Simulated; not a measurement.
**Single-point calculation of TaN (charge +6)**

- system: TaN (I4/mmm, 2 atoms in the cell, total charge +6)
- method: DFT, PBEsol, plane waves, PAW, no spin polarisation

The structure derives from an entry of the Crystallography Open Database. Some settings of this run were made unusual or wrong on purpose. Figures and captions count atoms from 1; the log counts them from 0 in places.

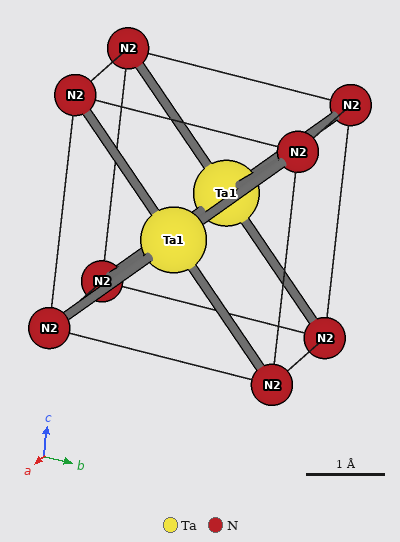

Fig. 1: The structure (ball-and-stick view of the reduced cell, seen slightly off an axis; atoms are numbered from 1 in the order of the input). An atom can appear more than once, as a periodic image. Near neighbours in the periodic cell (some may lie outside the picture): Ta has 6 N at 2.22 to 2.25 Å; N has 6 Ta at 2.22 to 2.25 Å.

The input:
```yaml
crystal:
  lattice:
    - [0.0, 2.2534800447, 2.2206623742]
    - [2.2534800447, 0.0, 2.2206623742]
    - [2.2534800447, 2.2534800447, 0.0]
  atoms:
    - { symbol: Ta, position: [0.5, 0.5, 0.5] }
    - { symbol: "N", position: [0.0, 0.0, 0.0] }
basis:
  ecutwfc: 420
kpoints:
  mp_grid: { grid: [24, 24, 24] }
hamiltonian:
  xc: pbesol
scf:
  occupations: { method: gaussian, width: 0.15 }
  max_iter: 50
output:
  forces: true
  eigenvalues: true
  stress: true
total_charge: 6
```

Hardware: 2 threads of Arm Neoverse V1, 24 GiB of memory available, shared host.

Run as:
```bash
dft run input.yaml --threads 2 --pin off --max-ram 5120MiB --backend cpu --events-out ev --progress --plain --runs-dir out
```

Output:
```
Engine: dft, aarch64-unknown-linux-gnu
Pseudopotentials: kind: paw
Pseudopotential: Ta, paw, valence charge 13, recommended cutoff 420 eV (normal), Ta.paw
Pseudopotential: N, paw, valence charge 5, recommended cutoff 420 eV (normal), N.paw
Functional definition: PBEsol
  exchange = pbesol_x
  correlation = pbesol_c
Crystal: 2 atoms, lattice volume = 22.554 Å³
Basis set: ecut = 420 eV, 443 PW (Γ), exchange–correlation on 48×48×48 points (8 copies of the dense FFT grid, shifted against one another)
Bands: 10, of which v1, the nominal top of the filled ones, is band 6 counted from 1 (5 counted from 0)
Symmetry: 16 space group operations
Space group: I4/mmm (ITA 139), of the structure as read, at distance tolerance 2.8e-5 Å
k-points: 1063 of 13824
Non-local potential: Ta, projectors of the file, l = 0: 3, l = 1: 2, l = 2: 2, l = 3: 1
Non-local potential: N, projectors of the file, l = 0: 2, l = 1: 2, l = 2: 1
PAW form: soft (Blöchl's): semilocal exchange-correlation on the pseudo side does not see the compensation charge
PAW frozen core: Ta, regenerated for the run's functional, and the local potential with it (the file was generated under x = pbe(κ = 0.804, μ = 0.2195149727645171), c = pbe(β = 0.06672455060314922))
PAW frozen core: N, regenerated for the run's functional, and the local potential with it (the file was generated under x = pbe(κ = 0.804, μ = 0.2195149727645171), c = pbe(β = 0.06672455060314922))
PAW one-centre angular grid: Ta, 590 points (default); XC on 64 Gauss nodes
PAW one-centre angular grid: N, 110 points (default); XC on 64 Gauss nodes
Initial density: superposition of atomic densities (neutral atoms scaled as one to the charged cell's electrons: chi_scale 0, normalization atom), corrected by the library's trained network
Initial wavefunctions: pseudopotential atomic-orbital guess
Functional: x = pbesol(κ = 0.804, μ = 0.12345679012345678), c = pbesol(β = 0.046)
SCF iter   1: F=—  HF=-10298.881626 eV  |F-HF|=—  |Δ(HF+E_count)|=         —  Δρ=3.88e-1  dr2=3.76e1  ethr=1.77e-3  ⟨swp⟩=5.0  Hψ=70110  notcnv=0
preconditioner: auto → none  [metal: Δε(μ)=0.001 eV  Ē_g=7.111 eV  σ=0.150 eV  W_gap=0.00  n_scr=8 (ndim 8)  ℏωp=15.6 eV  f_vac=0.000  D(μ)=2.59/eV (n_scr^D=26)  sad-step TF]
SCF iter   2: F=—  HF=-10286.618954 eV  |F-HF|=—  |Δ(HF+E_count)|=    1.23e1  Δρ=2.10e-1  dr2=1.07e1  ethr=1.77e-3  ⟨swp⟩=3.5  Hψ=34152  notcnv=0  defer=143
SCF iter   3: F=—  HF=-10281.407347 eV  |F-HF|=—  |Δ(HF+E_count)|=    5.21e0  Δρ=6.73e-2  dr2=1.13e0  ethr=1.77e-3  ⟨swp⟩=5.6  Hψ=34771  notcnv=0  defer=167
SCF iter   4: F=—  HF=-10280.953581 eV  |F-HF|=—  |Δ(HF+E_count)|=   4.54e-1  Δρ=1.81e-2  dr2=6.26e-2  ethr=1.77e-3  ⟨swp⟩=3.8  Hψ=28157  notcnv=0  defer=139
SCF iter   5: F=—  HF=-10280.961782 eV  |F-HF|=—  |Δ(HF+E_count)|=   8.20e-3  Δρ=7.74e-3  dr2=1.61e-2  ethr=5.22e-4  ⟨swp⟩=3.1  Hψ=23277  notcnv=0  defer=133
SCF iter   6: F=—  HF=-10280.954946 eV  |F-HF|=—  |Δ(HF+E_count)|=   6.84e-3  Δρ=2.76e-3  dr2=2.06e-3  ethr=1.34e-4  ⟨swp⟩=2.0  Hψ=13668  notcnv=0  defer=127
SCF iter   7: F=—  HF=-10280.954033 eV  |F-HF|=—  |Δ(HF+E_count)|=   9.14e-4  Δρ=7.04e-4  dr2=1.41e-4  ethr=1.71e-5  ⟨swp⟩=2.1  Hψ=13881  notcnv=0  defer=82
SCF iter   8: F=—  HF=-10280.953968 eV  |F-HF|=—  |Δ(HF+E_count)|=   6.44e-5  Δρ=2.90e-5  dr2=8.91e-8  ethr=1.18e-6  ⟨swp⟩=2.9  Hψ=17637  notcnv=0  defer=49
SCF iter   9: F=—  HF=-10280.953999 eV  |F-HF|=—  |Δ(HF+E_count)|=   3.09e-5  Δρ=6.24e-6  dr2=3.91e-9  ethr=7.43e-10  ⟨swp⟩=6.8  Hψ=77973  notcnv=0
SCF iter  10: F=-10280.953999 eV  HF=-10280.953999 eV  |F-HF|=3.09e-11  |Δ(HF+E_count)|=  6.37e-10  Δρ=8.62e-7  dr2=6.93e-11  ethr=3.26e-11  ⟨swp⟩=2.0  Hψ=33883  notcnv=0
SCF 1 converged in 10 iterations: F = -10280.953999 eV  dr2 = 6.93e-11
  greatest PAW one-centre occupation: 1.000 electrons in one spin orbital (limit 2), on the Ta atom at site 0 (counted from 0), in its partial waves of l = 0
```

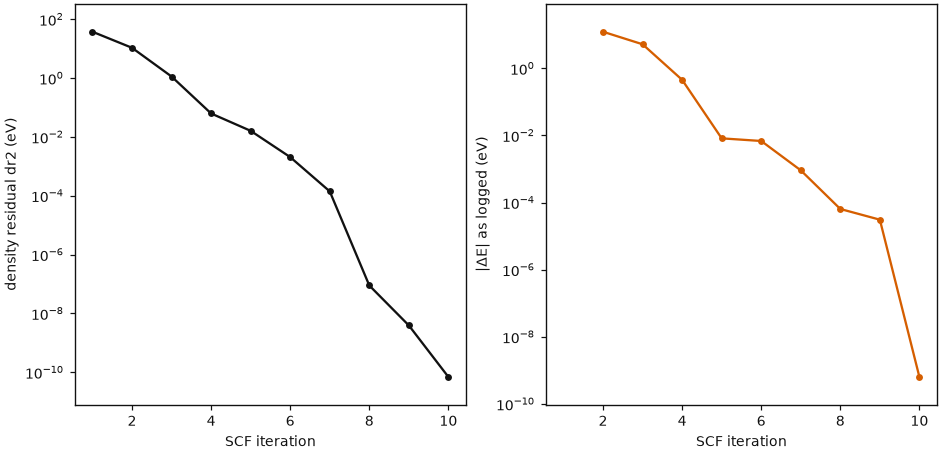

Fig. 2: Convergence of the self-consistent field: density residual dr2 and size of the energy change against the SCF iteration. The residual falls at every step.

```
SCF converged after 10 iterations
Free energy (F): -10280.953999 eV
Harris-Foulkes:  -10280.953999 eV  (|F-HF|=3.09e-11)
Internal energy: -10280.914902 eV  (E = F + TS)
E sigma→0 (E₀):  -10280.934451 eV
Entropy (-TS):   -0.039097 eV (-19.548 meV/atom)
Fermi energy:    11.838817 eV
--- Per-component energies (eV) ---
  E_band       = -164.519700
  E_kinetic    = 353.822680
  E_local      = -618.181040  (includes V_loc(G=0)·N_el)
  E_nonlocal   = 40.813082
  E_hartree    = 181.894073
  E_xc         = -208.326359
  E_vxc        = -191.367440  (∫ρ·V_xc dr)
  E_paw        = -8375.974802  (= ΣΔE_a)
  E_vpaw       = -113.395358  (= ΣTr[D̂ρ^β])
  E_aug_tail   = 0.000125  (compensation charges beyond the density's cutoff)
  E_ewald      = -1655.204407
  E_core_change = 0.241745  (= ΣΔE_core)
  E_smearing   = -0.039097  (= −TS)
  E_closure    = 0.000000  (closes the sum)
  E_deformation_potential = 160.226057  (in the stress; not in F)
  Σ components = -10280.953999   (vs F -10280.953999, Δ=0.00e0)
--- Forces (eV/Å), atoms counted from 1 ---
  atom   1  Ta     0.00000000     0.00000000     0.00000000
  atom   2  N      0.00000000     0.00000000     0.00000000
  max |Σ_I F_I| component: 4.42e-29 eV/Å
--- Stress (GPa, compression-positive) ---
      316.868413      -0.000000       0.000000
       -0.000000     316.868413       0.000000
        0.000000       0.000000     325.171800
  P = ⅓ Tr σ = 319.6362 GPa (3196.362 kbar)
--- Band table (eV; the first three rows and the last of 1063) ---
  k-point 0: bands = ["-49.1589", "-15.0451", "-15.0242", "-15.0242", "0.2557", "13.3540", "13.3540", "13.3595", "21.1304", "21.1304"]
  k-point 1: bands = ["-49.1583", "-15.0502", "-15.0299", "-15.0251", "0.2793", "13.3026", "13.3166", "13.3191", "21.1522", "21.1681"]
  k-point 2: bands = ["-49.1567", "-15.0742", "-15.0373", "-15.0278", "0.3486", "13.1471", "13.2064", "13.2094", "21.2120", "21.2794"]
  k-point 1062: bands = ["-49.1136", "-15.4974", "-15.2145", "-15.2145", "0.7422", "12.4097", "13.0334", "13.0334", "18.9487", "23.5829"]
```

What the run reported:

| quantity | value |
| --- | --- |
| outcome | converged |
| space group (tolerance 0.01 Å) | I4/mmm (139) |
| electrons treated | 12 |
| free energy | −10280.9540 eV |
| Fermi energy | 11.839 eV |
| gap on the k-point mesh | none (metallic) |
| pressure | 319.64 GPa |
| largest force (length of the vector) | under 0.001 eV/Å |
| wall time | 12 s (CPU time 24 s) |
| peak memory | 0.52 GiB |

A setting was made wrong on purpose: a charge that the system can't hold (`total_charge`). The cell cannot bind or give up so many electrons; the background charge dominates. The run converged all the same; its numbers are those of the faulty input and shouldn't be used. The cell is charged and computed with a neutralising background, so its energy and pressure depend on the cell and aren't those of a real crystal.
